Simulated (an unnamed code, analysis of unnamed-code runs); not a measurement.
# GeP2O7 (P-1), nudged elastic band: V_O hop (2.5 Å) (q = 0)

How high is the barrier when O changes place in GeP2O7 (P-1)? The case: V_O hop (2.5 Å), charge 0, in a cell of 40 host atoms with 1 O taken out.

Calculated with the unnamed code; plane-wave PAW DFT, PBEsol; nudged elastic band between two relaxed defect structures.

## Step 1: Set-up

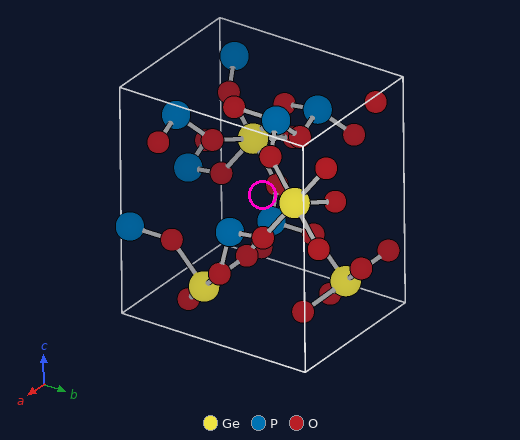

The starting structure, seen slightly off an axis (germanium yellow, phosphorus blue, oxygen red). A ring marks the middle of the ideal hop wherever no atom is near it. Bonds to atoms that aren't drawn are left out.

The cell holds 39 atoms: 4 Ge, 8 P and 27 O. Its edges and angles: a = 7.146 Å, b = 9.188 Å, c = 7.790 Å, α = 89.8°, β = 93.4°, γ = 68.7°. It derives from GeP2O7 (space group P-1). Nearest the centre at fractional (0.195, 0.657, 0.352): P9 at 0.93 Å, O30 at 1.25 Å, O13 at 2.14 Å, O38 at 2.21 Å, O19 at 2.51 Å, Ge1 at 2.64 Å, O22 at 2.71 Å, P6 at 2.82 Å.

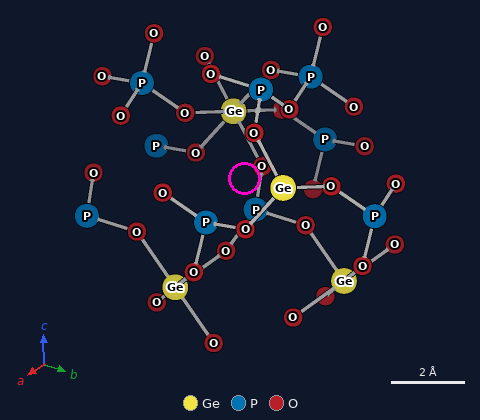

The atoms within 5 Å of the centre. A ring marks the middle of the ideal hop wherever no atom is near it.

The cell's shortest repeat is 7.1 Å.

## Step 2: Relaxation of the start point, charge 0

The ends come first: from an unrelaxed start the top is counted from too high an energy, and the barrier comes out too low. Small random displacements break the symmetry of the ideal sites, so that the defect can distort if it gains by it.

q0.start/input.yaml

```yaml
crystal:
  lattice:
    - [2.89999916, 6.53141013, -0.00181959]
    - [-6.46768047, 6.52599555, -0.00755786]
    - [-0.38725119, -0.32745987, 7.77378942]
  atoms:
    - { symbol: Ge, position: [0.0, 0.5, 0.5] }
    - { symbol: Ge, position: [0.5, 0.0, 0.5] }
    - { symbol: Ge, position: [0.0, 0.0, 0.0] }
    - { symbol: Ge, position: [0.5, 0.5, 0.0] }
    - { symbol: P, position: [0.07080747, 0.18308716, 0.31068651] }
    - { symbol: P, position: [0.57080747, 0.68308716, 0.31068651] }
    - { symbol: P, position: [0.42919253, 0.31691284, 0.68931349] }
    - { symbol: P, position: [0.92919253, 0.81691284, 0.68931349] }
    - { symbol: P, position: [0.17035596, 0.6907702, 0.23712347] }
    - { symbol: P, position: [0.67035596, 0.1907702, 0.23712347] }
    - { symbol: P, position: [0.32964404, 0.8092298, 0.76287653] }
    - { symbol: P, position: [0.82964404, 0.3092298, 0.76287653] }
    - { symbol: O, position: [0.0706843, 0.86517352, 0.19358767] }
    - { symbol: O, position: [0.5706843, 0.36517352, 0.19358767] }
    - { symbol: O, position: [0.4293157, 0.63482648, 0.80641233] }
    - { symbol: O, position: [0.9293157, 0.13482648, 0.80641233] }
    - { symbol: O, position: [0.22437449, 0.07012841, 0.43941714] }
    - { symbol: O, position: [0.72437449, 0.57012841, 0.43941714] }
    - { symbol: O, position: [0.27562551, 0.42987159, 0.56058286] }
    - { symbol: O, position: [0.77562551, 0.92987159, 0.56058286] }
    - { symbol: O, position: [0.86446522, 0.16811788, 0.36410051] }
    - { symbol: O, position: [0.13553478, 0.83188212, 0.63589949] }
    - { symbol: O, position: [0.63553478, 0.33188212, 0.63589949] }
    - { symbol: O, position: [0.4488472, 0.1464512, 0.67606488] }
    - { symbol: O, position: [0.9488472, 0.6464512, 0.67606488] }
    - { symbol: O, position: [0.0511528, 0.3535488, 0.32393512] }
    - { symbol: O, position: [0.5511528, 0.8535488, 0.32393512] }
    - { symbol: O, position: [0.47333219, 0.85600701, 0.65905972] }
    - { symbol: O, position: [0.97333219, 0.35600701, 0.65905972] }
    - { symbol: O, position: [0.02666781, 0.64399299, 0.34094028] }
    - { symbol: O, position: [0.52666781, 0.14399299, 0.34094028] }
    - { symbol: O, position: [0.40448682, 0.36136238, 0.87815664] }
    - { symbol: O, position: [0.90448682, 0.86136238, 0.87815664] }
    - { symbol: O, position: [0.09551318, 0.13863762, 0.12184336] }
    - { symbol: O, position: [0.59551318, 0.63863762, 0.12184336] }
    - { symbol: O, position: [0.26012336, 0.9080843, 0.92051837] }
    - { symbol: O, position: [0.76012336, 0.4080843, 0.92051837] }
    - { symbol: O, position: [0.23987664, 0.5919157, 0.07948163] }
    - { symbol: O, position: [0.73987664, 0.0919157, 0.07948163] }
basis:
  ecutwfc: 420
  xc_grid: 2
hamiltonian:
  xc: pbesol
kpoints:
  mp_grid: { grid: [1, 1, 1] }
scf:
  occupations: { method: fixed }
  max_iter: 100
output:
  forces: true
relax:
  f_tol: 0.02
  max_steps: 70
  random_displacement: { amplitude: 0.03, seed: 1057 }
```

On the command line:

```console
$ dft run input.yaml --threads 4 --pin off --max-ram 7536MiB --backend cpu --events-out ev --progress --plain --runs-dir out
```

Numbers of over 12 decimals in the logs are rounded to 6 here.

What it wrote:

```text
[... repeated set-up lines and file paths are left out, and long positions are rounded to six places ...]
The last accepted step is kept in <dir> (removed where the run ends without a failure and the disk answers)
Engine: dft, aarch64-unknown-linux-gnu
Pseudopotentials: kind: paw
Pseudopotential: Ge, paw, valence charge 14, recommended cutoff 420 eV (normal), Ge.paw
Pseudopotential: P, paw, valence charge 5, recommended cutoff 420 eV (normal), P.paw
Pseudopotential: O, paw, valence charge 6, recommended cutoff 420 eV (normal), O.paw
Functional definition: PBEsol
  exchange = pbesol_x
  correlation = pbesol_c
Crystal: 39 atoms, lattice volume = 475.514 Å³
Basis set: ecut = 420 eV, 9261 PW (Γ), exchange–correlation on 96×128×108 points (8 copies of the dense FFT grid, shifted against one another)
Bands: 168, of which v1, the nominal top of the filled ones, is band 129 counted from 1 (128 counted from 0)
Symmetry: 1 space group operations
k-points: 1
Non-local potential: Ge, projectors of the file, l = 0: 2, l = 1: 2, l = 2: 3, l = 3: 1
Non-local potential: P, projectors of the file, l = 0: 2, l = 1: 2, l = 2: 2
Non-local potential: O, projectors of the file, l = 0: 2, l = 1: 2, l = 2: 1
PAW form: soft (Blöchl's): semilocal exchange-correlation on the pseudo side does not see the compensation charge
PAW frozen core: Ge, regenerated for the run's functional, and the local potential with it (the file was generated under x = pbe(κ = 0.804, μ = 0.219515), c = pbe(β = 0.066725))
PAW frozen core: P, regenerated for the run's functional, and the local potential with it (the file was generated under x = pbe(κ = 0.804, μ = 0.219515), c = pbe(β = 0.066725))
PAW frozen core: O, regenerated for the run's functional, and the local potential with it (the file was generated under x = pbe(κ = 0.804, μ = 0.219515), c = pbe(β = 0.066725))
PAW one-centre angular grid: Ge, 590 points (default); XC on 64 Gauss nodes
PAW one-centre angular grid: P, 110 points (default); XC on 64 Gauss nodes
PAW one-centre angular grid: O, 110 points (default); XC on 64 Gauss nodes
Initial density: superposition of atomic densities (neutral atoms: chi_scale 0, normalization atom), corrected by the library's trained network
Initial wavefunctions: pseudopotential atomic-orbital guess
Functional: x = pbesol(κ = 0.804, μ = 0.123457), c = pbesol(β = 0.046)
SCF iter   1: F=—  HF=-38085.855490 eV  |F-HF|=—  |Δ(HF+E_count)|=         —  Δρ=1.26e-2  dr2=6.57e-1  ethr=1.77e-3  ⟨swp⟩=6.0  Hψ=614  notcnv=0  defer=36
preconditioner: auto → Resta (q_TF=auto, 2.464 Å⁻¹)  ε∞=3.1  [insulator: Δε(μ)=3.182 eV  Ē_g=19.043 eV  n_scr=120 (ndim 8)  ℏωp=27.4 eV  f_vac=0.166  ε∞_Penn≈3.1]
SCF iter   2: F=—  HF=-38085.670263 eV  |F-HF|=—  |Δ(HF+E_count)|=   1.85e-1  Δρ=2.56e-3  dr2=3.26e-2  ethr=2.55e-4  ⟨swp⟩=3.0  Hψ=259  notcnv=0  defer=37
SCF iter   3: F=—  HF=-38085.665793 eV  |F-HF|=—  |Δ(HF+E_count)|=   4.47e-3  Δρ=1.23e-3  dr2=1.02e-2  ethr=1.26e-5  ⟨swp⟩=4.0  Hψ=334  notcnv=0  defer=33
automatic band count: iteration 3 solves 164 bands in place of 168: the levels show a gap, and the empty bands left out lie too high to hold charge; the band table lists the bands solved (type scf.n_extra_bands for more)
SCF iter   4: F=—  HF=-38085.664715 eV  |F-HF|=—  |Δ(HF+E_count)|=   1.08e-3  Δρ=5.55e-4  dr2=1.42e-3  ethr=3.94e-6  ⟨swp⟩=3.0  Hψ=217  notcnv=0  defer=33
SCF iter   5: F=—  HF=-38085.665578 eV  |F-HF|=—  |Δ(HF+E_count)|=   8.64e-4  Δρ=1.84e-4  dr2=1.74e-4  ethr=5.50e-7  ⟨swp⟩=2.0  Hψ=289  notcnv=0  defer=33
SCF iter   6: F=—  HF=-38085.665632 eV  |F-HF|=—  |Δ(HF+E_count)|=   5.33e-5  Δρ=8.71e-5  dr2=3.46e-5  ethr=6.76e-8  ⟨swp⟩=4.0  Hψ=343  notcnv=0  defer=33
SCF iter   7: F=-38085.665641 eV  HF=-38085.665637 eV  |F-HF|=3.98e-6  |Δ(HF+E_count)|=   4.81e-6  Δρ=2.79e-5  dr2=4.22e-6  ethr=3.88e-9  ⟨swp⟩=5.0  Hψ=540  notcnv=0
SCF 1 converged in 7 iterations: F = -38085.665641 eV  dr2 = 4.22e-6
  greatest PAW one-centre occupation: 0.999 electrons in one spin orbital (limit 2), on the Ge atom at site 3 (counted from 0), in its partial waves of l = 2
relax step   1: F+E_penalty+E_count = -38085.66564062 eV  Δ(F+E_penalty+E_count) = +0.000e0 eV  max|allowed force component| = 2.984e0 eV/Å  Δτ_max = 0.0000 Å  (7 SCF iters, dr2 threshold 1.00e-5 eV, accepted)
[... the SCF cycles and remarks between the steps are left out from here to the last step ...]
relax step   2: F+E_penalty+E_count = -38086.57302156 eV  Δ(F+E_penalty+E_count) = -9.074e-1 eV  max|allowed force component| = 1.840e0 eV/Å  Δτ_max = 0.1849 Å  (6 SCF iters, dr2 threshold 1.00e-4 eV, accepted)
relax step   3: F+E_penalty+E_count = -38086.85560190 eV  Δ(F+E_penalty+E_count) = -2.826e-1 eV  max|allowed force component| = 4.469e-1 eV/Å  Δτ_max = 0.1093 Å  (6 SCF iters, dr2 threshold 1.00e-4 eV, accepted)
relax step   4: F+E_penalty+E_count = -38086.83406666 eV  Δ(F+E_penalty+E_count) = +2.154e-2 eV  max|allowed force component| = 4.730e-1 eV/Å  Δτ_max = 0.2000 Å  (7 SCF iters, dr2 threshold 1.25e-5 eV, rejected (line search))
relax step   5: F+E_penalty+E_count = -38086.91462368 eV  Δ(F+E_penalty+E_count) = -5.902e-2 eV  max|allowed force component| = 2.213e-1 eV/Å  Δτ_max = 0.0883 Å  (9 SCF iters, accepted)
relax step   6: F+E_penalty+E_count = -38086.92657709 eV  Δ(F+E_penalty+E_count) = -1.195e-2 eV  max|allowed force component| = 1.260e-1 eV/Å  Δτ_max = 0.0412 Å  (6 SCF iters, dr2 threshold 3.06e-6 eV, accepted)
relax step   7: F+E_penalty+E_count = -38086.93052918 eV  Δ(F+E_penalty+E_count) = -3.952e-3 eV  max|allowed force component| = 2.646e-2 eV/Å  Δτ_max = 0.0164 Å  (5 SCF iters, dr2 threshold 3.89e-6 eV, accepted)
SCF iter   1: F=—  HF=-38086.929955 eV  |F-HF|=—  |Δ(HF+E_count)|=         —  Δρ=4.84e-4  dr2=4.28e-4  ethr=2.25e-6  ⟨swp⟩=3.0  Hψ=293  notcnv=0  defer=33
automatic band count: iteration 1 solves 164 bands in place of 168: the levels show a gap, and the empty bands left out lie too high to hold charge; the band table lists the bands solved (type scf.n_extra_bands for more)
SCF iter   2: F=—  HF=-38086.929871 eV  |F-HF|=—  |Δ(HF+E_count)|=   8.40e-5  Δρ=2.53e-4  dr2=1.17e-4  ethr=1.66e-7  ⟨swp⟩=2.0  Hψ=201  notcnv=0  defer=33
SCF iter   3: F=—  HF=-38086.929847 eV  |F-HF|=—  |Δ(HF+E_count)|=   2.41e-5  Δρ=8.10e-5  dr2=2.27e-5  ethr=4.55e-8  ⟨swp⟩=2.0  Hψ=262  notcnv=0  defer=33
SCF iter   4: F=—  HF=-38086.930723 eV  |F-HF|=—  |Δ(HF+E_count)|=   8.76e-4  Δρ=1.60e-5  dr2=7.76e-7  ethr=8.78e-9  ⟨swp⟩=2.0  Hψ=256  notcnv=0  defer=32
SCF iter   5: F=—  HF=-38086.930723 eV  |F-HF|=—  |Δ(HF+E_count)|=   1.66e-7  Δρ=5.17e-6  dr2=1.14e-7  ethr=3.88e-11  ⟨swp⟩=7.0  Hψ=614  notcnv=0
SCF iter   6: F=-38086.930723 eV  HF=-38086.930723 eV  |F-HF|=1.07e-9  |Δ(HF+E_count)|=   1.49e-8  Δρ=2.24e-6  dr2=2.05e-8  ethr=3.88e-11  ⟨swp⟩=5.0  Hψ=535  notcnv=0
SCF 8 converged in 6 iterations: F = -38086.930723 eV  dr2 = 2.05e-8
relax step   8: F+E_penalty+E_count = -38086.93072342 eV  Δ(F+E_penalty+E_count) = -1.942e-4 eV  max|allowed force component| = 1.340e-2 eV/Å  Δτ_max = 0.0045 Å  (6 SCF iters, accepted)
SCF converged after 6 iterations
Free energy (F): -38086.930723 eV
Harris-Foulkes:  -38086.930723 eV  (|F-HF|=1.07e-9)
Internal energy: -38086.930723 eV  (E = F + TS)
E sigma→0 (E₀):  -38086.930723 eV
Fermi energy:    3.669317 eV
--- Per-component energies (eV) ---
  E_band       = -1627.906802
  E_kinetic    = 5848.680468
  E_local      = -26410.745269  (includes V_loc(G=0)·N_el)
  E_nonlocal   = 3266.955307
  E_hartree    = 10649.574267
  E_xc         = -2760.724155
  E_vxc        = -3277.686462  (∫ρ·V_xc dr)
  E_paw        = -16512.754879  (= ΣΔE_a)
  E_vpaw       = -2354.323780  (= ΣTr[D̂ρ^β])
  E_aug_tail   = 0.068880  (compensation charges beyond the density's cutoff)
  E_ewald      = -12172.978628
  E_core_change = 4.993287  (= ΣΔE_core)
  E_smearing   = -0.000000  (= −TS)
  E_closure    = 0.000000  (closes the sum)
  Σ components = -38086.930723   (vs F -38086.930723, Δ=0.00e0)
--- Forces (eV/Å), atoms counted from 1 ---
  atom   1  Ge    -0.00254769     0.00326866     0.00221483
  atom   2  Ge     0.00313373    -0.00118694    -0.00057311
  atom   3  Ge    -0.00501721     0.00320026    -0.00226065
  atom   4  Ge     0.00539568    -0.00121888     0.00087728
  atom   5  P     -0.00148639     0.00428224     0.00211488
  atom   6  P      0.00315515     0.01339775    -0.00237877
  atom   7  P      0.00390918    -0.00424073    -0.00165946
  atom   8  P     -0.00045335    -0.00484366     0.00103418
  atom   9  P     -0.00662599    -0.00945553    -0.00054651
  atom  10  P      0.00088449    -0.00607359     0.00154015
  atom  11  P      0.00401521     0.00434367    -0.00282031
  atom  12  P      0.00349352     0.00056229    -0.00133413
  atom  13  O      0.00666148    -0.00124684     0.00144965
  atom  14  O     -0.00282750     0.00106725     0.00037156
  atom  15  O     -0.00517654     0.00161678    -0.00099848
  atom  16  O      0.00214113     0.00047588     0.00116670
  atom  17  O      0.00278283     0.00022423     0.00201199
  atom  18  O     -0.00275832    -0.00372452    -0.00397786
  atom  19  O     -0.00088945     0.00060060    -0.00053580
  atom  20  O     -0.00148370    -0.00164475    -0.00091151
  atom  21  O     -0.00023825     0.00248371    -0.00104187
  atom  22  O      0.00080294     0.00073638     0.00107522
  atom  23  O     -0.00202069    -0.00017776    -0.00003814
  atom  24  O     -0.00052509     0.00237339     0.00054893
  atom  25  O      0.00247367     0.00083538    -0.00112480
  atom  26  O     -0.00194348     0.00023069     0.00004195
  atom  27  O     -0.00015515    -0.00367375     0.00342665
  atom  28  O     -0.00182113    -0.00262650     0.00157649
  atom  29  O      0.00152726    -0.00024913    -0.00248985
  atom  30  O      0.00128019     0.00037259    -0.00205090
  atom  31  O     -0.00216157     0.00271809    -0.00045075
  atom  32  O     -0.00118985     0.00145868     0.00284730
  atom  33  O     -0.00023089     0.00325156     0.00171672
  atom  34  O      0.00068730    -0.00294360    -0.00332824
  atom  35  O     -0.00063894    -0.00476910    -0.00054540
  atom  36  O      0.00039678    -0.00233660     0.00036691
  atom  37  O     -0.00383585    -0.00151243     0.00237828
  atom  38  O      0.00015666     0.00367338     0.00298713
  atom  39  O      0.00114429     0.00075221    -0.00070191
  max |Σ_I F_I| component: 2.16e-5 eV/Å
--- Relaxed structure (8 steps of the walk, 7 accepted, 0 SCFs on fresh bases) ---
  F+E_penalty+E_count = -38086.93072342 eV   max|allowed force component| = 1.340e-2 eV/Å
  atoms:
    - { symbol: Ge, position: [-0.003684, 0.503960, 0.498250] }
    - { symbol: Ge, position: [0.496574, -0.000456, 0.499133] }
    - { symbol: Ge, position: [0.005650, -0.000548, 0.001441] }
    - { symbol: Ge, position: [0.499929, 0.498401, -0.001892] }
    - { symbol: P, position: [0.067311, 0.187671, 0.312998] }
    - { symbol: P, position: [0.543788, 0.685001, 0.305370] }
    - { symbol: P, position: [0.429720, 0.313835, 0.689470] }
    - { symbol: P, position: [0.928596, 0.817426, 0.686133] }
    - { symbol: P, position: [0.203499, 0.687749, 0.245834] }
    - { symbol: P, position: [0.673648, 0.186932, 0.237711] }
    - { symbol: P, position: [0.327368, 0.809838, 0.760637] }
    - { symbol: P, position: [0.827311, 0.311323, 0.761675] }
    - { symbol: O, position: [0.098603, 0.861688, 0.195209] }
    - { symbol: O, position: [0.579593, 0.360717, 0.191495] }
    - { symbol: O, position: [0.417126, 0.635691, 0.805123] }
    - { symbol: O, position: [0.925982, 0.137972, 0.808907] }
    - { symbol: O, position: [0.219372, 0.082177, 0.448464] }
    - { symbol: O, position: [0.707796, 0.579613, 0.435116] }
    - { symbol: O, position: [0.274898, 0.423663, 0.559402] }
    - { symbol: O, position: [0.774176, 0.925935, 0.553422] }
    - { symbol: O, position: [0.864860, 0.166442, 0.366544] }
    - { symbol: O, position: [0.134726, 0.832963, 0.630989] }
    - { symbol: O, position: [0.633858, 0.332189, 0.635560] }
    - { symbol: O, position: [0.458401, 0.141474, 0.677620] }
    - { symbol: O, position: [0.948074, 0.646274, 0.675740] }
    - { symbol: O, position: [0.036852, 0.361382, 0.321285] }
    - { symbol: O, position: [0.518823, 0.857693, 0.322138] }
    - { symbol: O, position: [0.475526, 0.853534, 0.660036] }
    - { symbol: O, position: [0.969777, 0.359497, 0.658502] }
    - { symbol: O, position: [0.058247, 0.646265, 0.357893] }
    - { symbol: O, position: [0.525405, 0.140570, 0.335417] }
    - { symbol: O, position: [0.405302, 0.358300, 0.878412] }
    - { symbol: O, position: [0.908140, 0.861900, 0.875370] }
    - { symbol: O, position: [0.096670, 0.141048, 0.125134] }
    - { symbol: O, position: [0.590409, 0.640912, 0.117184] }
    - { symbol: O, position: [0.260024, 0.913684, 0.914926] }
    - { symbol: O, position: [0.757181, 0.413190, 0.917195] }
    - { symbol: O, position: [0.247800, 0.583140, 0.087504] }
    - { symbol: O, position: [0.748467, 0.082928, 0.084237] }
```

Run time: 12 s. Hardware: 4 threads of Arm Neoverse V2, shared host; peak memory 0.55 GiB; 42 s of CPU time.

The steps of the relaxation:

```csv
step,energy less that of the first step (eV),largest force component (eV/Å)
1,0.0000,2.9840
2,-0.9074,1.8399
3,-1.1900,0.4469
4,-1.1684,0.4730
5,-1.2490,0.2213
6,-1.2609,0.1260
7,-1.2649,0.0265
8,-1.2651,0.0134
```

Relaxation step 4 was tried and not accepted.

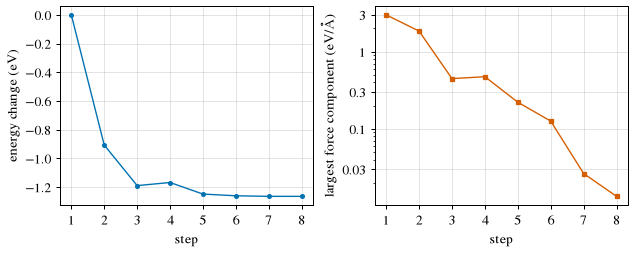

Energy and largest force along the relaxation.

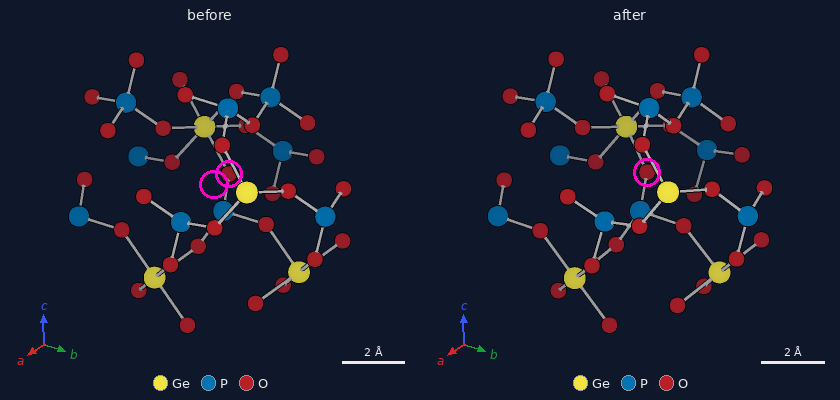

Before and after: the atoms that start within 5 Å of the centre. O30, which moves most, is ringed if it is among them. A ring with no atom in it marks the middle of the ideal hop.

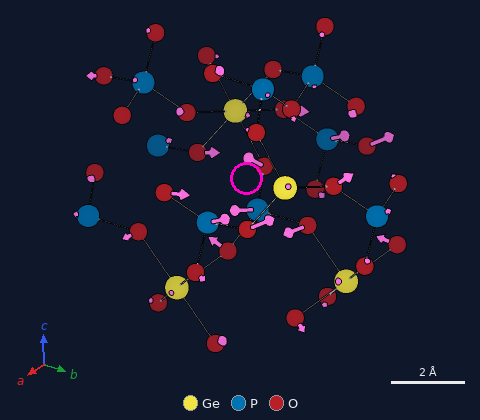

Displacements in the relaxation from the typed sites near the centre, exaggerated, the mean shift taken out; the longest in the cell stands for 0.26 Å. A ring marks the middle of the ideal hop wherever no atom is near it.

The atoms that moved most (Å, from the sites as typed, ahead of the random displacement, the mean shift of all atoms taken out):

```csv
atom,dx,dy,dz,length
O30,0.072,0.214,0.132,0.261
P9,0.114,0.192,0.068,0.233
O27,-0.118,-0.185,-0.014,0.220
P6,-0.087,-0.164,-0.041,0.190
O13,0.105,0.157,0.013,0.189
O17,-0.094,0.041,0.070,0.125
O18,-0.106,-0.047,-0.033,0.121
O26,-0.089,-0.043,-0.021,0.101
```

Final coordinates:

```xyz
39
Lattice="2.9000 6.5314 -0.0018 -6.4677 6.5260 -0.0076 -0.3873 -0.3275 7.7738" Properties=species:S:1:pos:R:3 pbc="T T T"
Ge   -3.4631    3.1016    3.8695
Ge    1.2497    3.0769    3.8793
Ge    0.0194    0.0329    0.0112
Ge   -1.7730    6.5184   -0.0194
P    -1.1398    1.5619    2.4316
P    -2.9716    7.9220    2.3677
P    -1.0506    4.6290    5.3566
P    -2.8596   11.1749    5.3260
P    -3.9532    5.7369    1.9055
P     0.6525    5.5419    1.8453
P    -4.5830    7.1741    5.9063
P     0.0907    7.1858    5.9172
O    -5.3628    6.2035    1.5108
O    -0.7263    6.0769    1.4849
O    -3.2136    6.6093    6.2533
O     1.4797    6.6835    6.2855
O    -0.0690    1.8222    3.4852
O    -1.8646    8.2630    3.3768
O    -2.1595    4.3771    4.3450
O    -3.9579   10.9179    4.2938
O     1.2897    6.6149    2.8466
O    -5.2410    6.1092    4.8986
O    -0.5564    6.0997    4.9370
O     0.1519    3.6954    5.2658
O    -1.6922   10.1886    5.2464
O    -2.3549    2.4939    2.4948
O    -4.1674    8.8805    2.4968
O    -4.3970    8.4599    5.1237
O     0.2322    8.4645    5.1146
O    -4.1495    4.4808    2.7772
O     0.4846    4.2392    2.6054
O    -1.4822    4.6978    6.8251
O    -3.2799   11.2695    6.7968
O    -0.6804    1.5109    0.9715
O    -2.4784    8.0004    0.9050
O    -5.5097    7.3614    7.1051
O    -0.8317    7.3416    7.1256
O    -3.0868    5.3954    0.6754
O     1.6016    5.4021    0.6529
```

Neighbours of O30 at the end:

```csv
atom,distance (Å)
P9,1.541
Ge1,1.888
O13,2.458
O38,2.527
O19,2.535
O25,2.642
O26,2.692
O18,2.881
O22,2.889
```

Among the atoms that came to bonding distance: P6–P9 2.44 Å (from 2.86).

Read from the output:

```
free energy                                                                                       : -38086.9307 eV
largest move from the ideal geometry of this structure, a common shift of the far atoms taken out : 0.2645 Å
```

The relaxation gained 1.265 eV and ended with a largest force component of 0.013 eV/Å.

(Continued in part 2 of 4.)

[Logs are printed without paths, hosts, clocks, repeated set-up lines and the standing remarks that a program may print on its own settings, such as how far it seeks lower states.]

[Hosts, paths, dates, database ids (printed as entryN), source tags and the programs' standing remarks are cut or masked in the printed files.]
